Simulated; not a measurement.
# O interstitial in Li₂O: how the atoms around it move

An O interstitial in Li₂O, a crystal with space group Fm3̄m: neutral, in a supercell of 82 atoms. The atoms were relaxed with PBEsol.

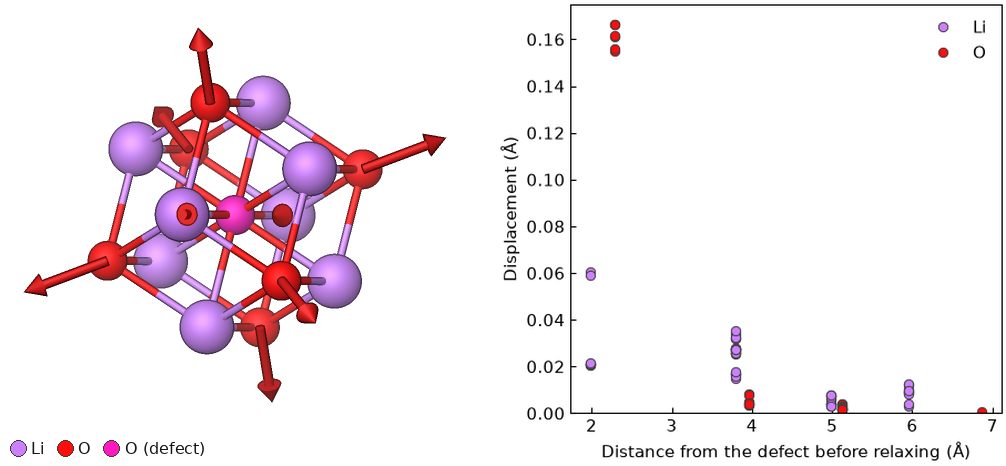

Left: the surroundings of the defect before relaxing, with arrows 9 times as long as the displacements. Right: how far each other atom moves.

The nearest neighbours of the O atom are eight Li. Their distance from it shrinks from 1.98 to 1.95 Å on average. The largest displacement of another atom is 0.17 Å; beyond 4.9 Å, half the shortest distance between a defect and its periodic image, no atom moves by more than 0.02 Å.

The run (relaxation of atoms, PBEsol, Li27O14, 82 atoms, k-mesh 1×1×1, cutoff 420 eV) took 56 s on 4 threads of Arm Neoverse V2, shared host.
